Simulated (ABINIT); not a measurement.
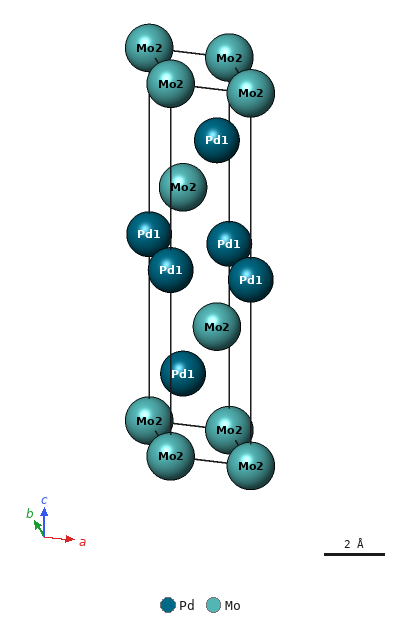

Figure 1. The structure as given in the input (spheres-only view of the cell 3 times as large as that of the calculation, set on its symmetry axes, seen at an oblique angle; atoms are numbered from 1 in the order of the input). An atom can appear more than once, as a periodic image.

**Run report: MoPd, optical-spectrum calculation (part 1 of 2)**

The run: optical-spectrum calculation of MoPd (R-3m, 2 atoms in the cell). Method and program: Kohn-Sham DFT of a periodic cell, PBEsol, PseudoDojo NC SR PBEsol v0.4.1 standard, no spin polarisation (ABINIT 10.8.3).

The structure derives from a Materials Project entry.

## The input
```
ndtset 3

pp_dirpath "./"
pseudos "Pd.upf, Mo.upf"

acell 3*1.0 Angstrom
rprim
     1.3876679665     0.8011704740     4.6447711807
    -1.3876679665     0.8011704740     4.6447711807
     0.0000000000    -1.6023409480     4.6447711807
ntypat 2
znucl 46 42
natom 2
typat 1 2
xred
            1/2            1/2            1/2
            0.0            0.0            0.0

ecut 37.0

ngkpt 16 16 16
nshiftk 1
shiftk 0.0 0.0 0.0
istwfk *1

ixc -116133

occopt 3
tsmear 0.1 eV

nstep 80

iomode 3
prteig 0
prtebands 0

nband1 20
tolvrs1 1.0e-12
prtden1 1
prtwf1 0
kptopt1 1

iscf2 -3
getden2 1
nband2 26
nbdbuf2 4
tolwfr2 1.0e-12
nstep2 120
prtden2 0
kptopt2 1

optdriver3 8
wfk_task3 "wfk_optics_fullbz"
getwfk3 2
nband3 22
kptopt3 1
prtevk3 1
inclvkb3 2
```

## File optic.abi
```
&FILES
 ddkfile_1 = 'runo_DS3_1_EVK.nc',
 ddkfile_2 = 'runo_DS3_2_EVK.nc',
 ddkfile_3 = 'runo_DS3_3_EVK.nc',
 wfkfile = 'runo_DS3_WFK.nc'
/
&PARAMETERS
 broadening = 0.001837,
 domega = 0.002,
 maxomega = 0.8,
 scissor = 0.000000,
 tolerance = 0.002
/
&COMPUTATIONS
 num_lin_comp = 2,
 lin_comp = 11,33,
 num_nonlin_comp = 0
/
```

Command:
```bash
mpirun --bind-to none -np 4 abinit run.abi > log 2>&1
optic optic.abi > optic.log 2>&1
```

## What the program printed
```
.Version 10.8.3 of ABINIT
 DATASET    1 : space group R-3 m (#166); Bravais hR (rhombohedral)
================================================================================
 Values of the parameters that define the memory need for DATASET  1.
     intxc =       0    ionmov =       0      iscf =       7    lmnmax =       6
     lnmax =       6     mgfft =      54  mpssoang =       3    mqgrid =    3001
     natom =       2  nloc_mem =       1    nspden =       1   nspinor =       1
    nsppol =       1      nsym =      12    n1xccc =    2501    ntypat =       2
    occopt =       3   xclevel =       2
       mpw =        2266          nfft =      157464          nkpt =         417
================================================================================
================================================================================

 DATASET    2 : space group R-3 m (#166); Bravais hR (rhombohedral)
================================================================================
 Values of the parameters that define the memory need for DATASET  2.
     intxc =       0    ionmov =       0      iscf =      -3    lmnmax =       6
     lnmax =       6     mgfft =      54  mpssoang =       3    mqgrid =    3001
     natom =       2  nloc_mem =       1    nspden =       1   nspinor =       1
    nsppol =       1      nsym =      12    n1xccc =    2501    ntypat =       2
    occopt =       3   xclevel =       2
       mpw =        2266          nfft =      157464          nkpt =         417
================================================================================
================================================================================

 DATASET    3 : space group R-3 m (#166); Bravais hR (rhombohedral)
================================================================================
 Values of the parameters that define the memory need for DATASET  3.
     intxc =       0    ionmov =       0      iscf =       7    lmnmax =       6
     lnmax =       6     mgfft =      54  mpssoang =       3    mqgrid =    3001
     natom =       2  nloc_mem =       1    nspden =       1   nspinor =       1
    nsppol =       1      nsym =      12    n1xccc =    2501    ntypat =       2
    occopt =       3   xclevel =       2
       mpw =        2266          nfft =      157464          nkpt =         417
================================================================================
================================================================================

--------------------------------------------------------------------------------
------------- Echo of variables that govern the present computation ------------
--------------------------------------------------------------------------------
 -outvars: echo values of preprocessed input variables --------
            acell      1.8897261259E+00  1.8897261259E+00  1.8897261259E+00 Bohr
              amu      1.06420000E+02  9.59400000E+01
             ecut      3.70000000E+01 Hartree
           getden1          0
           getden2          1
           getden3          0
           getwfk1          0
           getwfk2          0
           getwfk3          2
             iscf1          7
             iscf2         -3
             iscf3          7
                       outvar_i_n : Printing only first  50 k-points.
              ixc     -116133
           jdtset        1    2    3
                       outvar_i_n : Printing only first  50 k-points.
         kptrlatt       16    0    0      0   16    0      0    0   16
          kptrlen      8.39139971E+01
            natom           2
            nband1         20
            nband2         26
            nband3         22
           nbdbuf1          0
           nbdbuf2          4
           nbdbuf3          0
           ndtset           3
            ngfft          54      54      54
             nkpt         417
            nstep1         80
            nstep2        120
            nstep3         80
             nsym          12
           ntypat           2
                       prtocc : prtvol=0, do not print more k-points.
                       prtocc : prtvol=0, do not print more k-points.
                       prtocc : prtvol=0, do not print more k-points.
           occopt           3
        optdriver1          0
        optdriver2          0
        optdriver3          8
           prtden1          1
           prtden2          0
           prtden3          1
        prtebands           0
           prteig           0
           prtevk1          0
           prtevk2          0
           prtevk3          1
            prtwf1          0
            prtwf2          1
            prtwf3          1
            rprim      1.3876679665E+00  8.0117047400E-01  4.6447711807E+00
                      -1.3876679665E+00  8.0117047400E-01  4.6447711807E+00
                       0.0000000000E+00 -1.6023409480E+00  4.6447711807E+00
          spgroup         166
           tolvrs1     1.00000000E-12
           tolvrs2     0.00000000E+00
           tolvrs3     0.00000000E+00
           tolwfr1     0.00000000E+00
           tolwfr2     1.00000000E-12
           tolwfr3     0.00000000E+00
           tsmear      3.67493222E-03 Hartree
            typat      1  2
         wfk_task1          0
         wfk_task2          0
         wfk_task3          7
                       outvars : Printing only first  50 k-points.
           xangst      0.0000000000E+00  0.0000000000E+00  6.9671567710E+00
                       0.0000000000E+00  0.0000000000E+00  0.0000000000E+00
            xcart      0.0000000000E+00  0.0000000000E+00  1.3166018174E+01
                       0.0000000000E+00  0.0000000000E+00  0.0000000000E+00
             xred      5.0000000000E-01  5.0000000000E-01  5.0000000000E-01
                       0.0000000000E+00  0.0000000000E+00  0.0000000000E+00
            znucl       46.00000   42.00000

================================================================================

 chkinp: Checking input parameters for consistency, jdtset=   1.

 chkinp: Checking input parameters for consistency, jdtset=   2.

 chkinp: Checking input parameters for consistency, jdtset=   3.

================================================================================
== DATASET  1 ==================================================================

--- !DatasetInfo
iteration_state: {dtset: 1, }
dimensions: {natom: 2, nkpt: 417, mband: 20, nsppol: 1, nspinor: 1, nspden: 1, mpw: 2266, }
cutoff_energies: {ecut:  37.0, pawecutdg:  -1.0, }
electrons: {nelect:   3.20000000E+01, charge:   0.00000000E+00, occopt:   3.00000000E+00, tsmear:   3.67493222E-03, }
meta: {optdriver: 0, ionmov: 0, optcell: 0, iscf: 7, paral_kgb: 0, }
...

 Real(R)+Recip(G) space primitive vectors, cartesian coordinates (Bohr,Bohr^-1):
 R(1)=  2.6223124  1.5139928  8.7773454  G(1)=  0.1906714  0.1100842  0.0379766
 R(2)= -2.6223124  1.5139928  8.7773454  G(2)= -0.1906714  0.1100842  0.0379766
 R(3)=  0.0000000 -3.0279856  8.7773454  G(3)=  0.0000000 -0.2201684  0.0379766
 Unit cell volume ucvol=  2.0908490E+02 bohr^3
 Angles (23,13,12)=  3.28100756E+01  3.28100756E+01  3.28100756E+01 degrees

 getcut: wavevector=  0.0000  0.0000  0.0000  ngfft=  54  54  54
         ecut(hartree)=     37.000   => boxcut(ratio)=   2.12461

--- Pseudopotential description ------------------------------------------------
- pspini: atom type   1  psp file is ./Pd.upf
  46.00000  18.00000  180301                  znucl, zion, pspdat
12 -116133 2 -1 1238                          pspcod,pspxc,lmax,lloc,mmax
     nproj     2     2     2

- pspini: atom type   2  psp file is ./Mo.upf
  42.00000  14.00000  180301                  znucl, zion, pspdat
12 -116133 2 -1 1640                          pspcod,pspxc,lmax,lloc,mmax
     nproj     2     2     2

   1.34791985E+03                                ecore*ucvol(ha*bohr**3)
--------------------------------------------------------------------------------

================================================================================

--- !BeginCycle
iteration_state: {dtset: 1, }
solver: {iscf: 7, nstep: 80, nline: 4, wfoptalg: 0, }
tolerances: {tolvrs: 1.00E-12, }
...

     iter   Etot(hartree)      deltaE(h)  residm     vres2
 ETOT  1  -203.27771475002    -2.033E+02 3.330E-01 4.901E+04
 ETOT  2  -200.85736853846     2.420E+00 2.226E-01 1.416E+05
 ETOT  3  -204.59188155040    -3.735E+00 1.314E-01 1.704E+04
 ETOT  4  -205.08946818665    -4.976E-01 1.802E-01 1.337E+03
 ETOT  5  -205.09147110545    -2.003E-03 1.276E-01 1.291E+03
 ETOT  6  -205.13059465191    -3.912E-02 1.136E-02 4.824E+01
 ETOT  7  -205.13152007170    -9.254E-04 3.103E-03 1.547E+01
 ETOT  8  -205.13200754019    -4.875E-04 4.415E-04 1.792E-01
 ETOT  9  -205.13201308230    -5.542E-06 5.856E-04 1.061E-02
 ETOT 10  -205.13201336790    -2.856E-07 1.646E-04 1.434E-03
 ETOT 11  -205.13201341431    -4.641E-08 2.661E-04 8.038E-08
 ETOT 12  -205.13201341431    -8.328E-12 6.189E-05 9.301E-09
 ETOT 13  -205.13201341431    -2.558E-13 1.262E-04 1.410E-12
 ETOT 14  -205.13201341431     4.633E-12 2.488E-05 7.963E-13

 At SCF step   14       vres2   =  7.96E-13 < tolvrs=  1.00E-12 =>converged.

 Cartesian components of stress tensor (hartree/bohr^3)
  sigma(1 1)=  3.59516490E-04  sigma(3 2)=  0.00000000E+00
  sigma(2 2)=  3.59516490E-04  sigma(3 1)=  0.00000000E+00
  sigma(3 3)=  3.37528782E-04  sigma(2 1)=  0.00000000E+00
```

Run time: the ABINIT run behind this (2 atoms in its input) took 6.4 min of wall time on 4 MPI ranks of AMD EPYC 9R45 (Zen 5). The host was shared, so the time is rough.
